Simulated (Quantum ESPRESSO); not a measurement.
# Bilayer SnBr₂ as photoemission might map it

Two sheets of SnBr₂, cut from the crystal (space group P3̄m1), with relaxed atoms (a = 4.330 Å in the plane). On the left, the states along lines of the zone; on the right, cuts at fixed wave vector, each scaled to its own maximum. Calculated in Quantum ESPRESSO with the PBEsol functional (a plane-wave cutoff of 544 eV and 6 × 6 × 1 k-points). Zero is the highest filled state on the path.

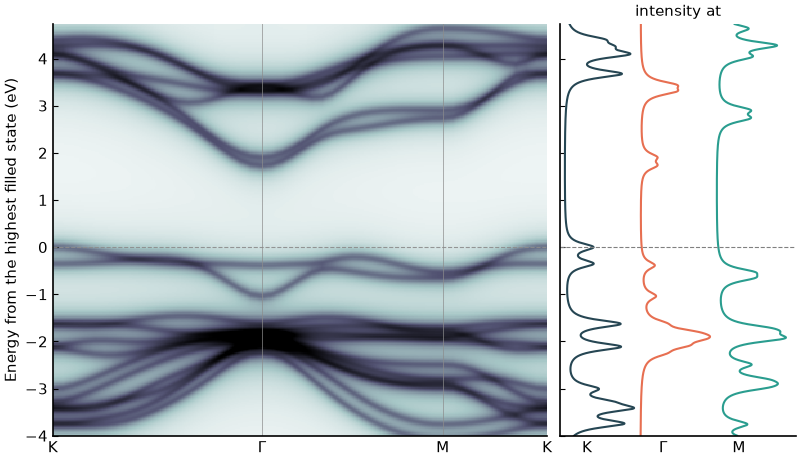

The highest filled state on the path lies at K, the lowest empty one at Γ: an indirect gap of 1.73 eV, with 2.12 eV for the smallest vertical step, at Γ. The curve at K has its uppermost filled peaks at 0.00, −0.35, −1.63 and −2.11 eV.

For this picture levels are drawn 200 meV wide (full width at half height), and joined by number between the computed points, so a crossing can look like a narrow gap; dark means much weight. Kohn–Sham levels stand in for the energies that photoemission would measure, and matrix elements, which fade or hide some bands in a real spectrum, are left out. Photoemission itself sees only the part below zero. Whether SnBr₂ takes this crystal structure at room conditions isn't tested here. Gaps from this functional are too small as a rule. Spin–orbit coupling is left out; with Br and Sn it would split and shift some states.

Measured cost of this study's runs, whether or not they are used above (Quantum ESPRESSO's pw.x, PBEsol, SnBr2, 6 atoms, cutoff 544.2 eV), all on 4 MPI ranks of AMD EPYC 9R14 (Zen 4), shared host:

| run | k-mesh | wall time |
| --- | --- | --- |
| SCF | 6×6×1 | 43 s |
| bands at fixed density | – | 1.9 min |

Each time is that of one step. Some steps read the files of earlier runs, which need not all be listed here.

[This study's Quantum ESPRESSO runs used version 7.5.]
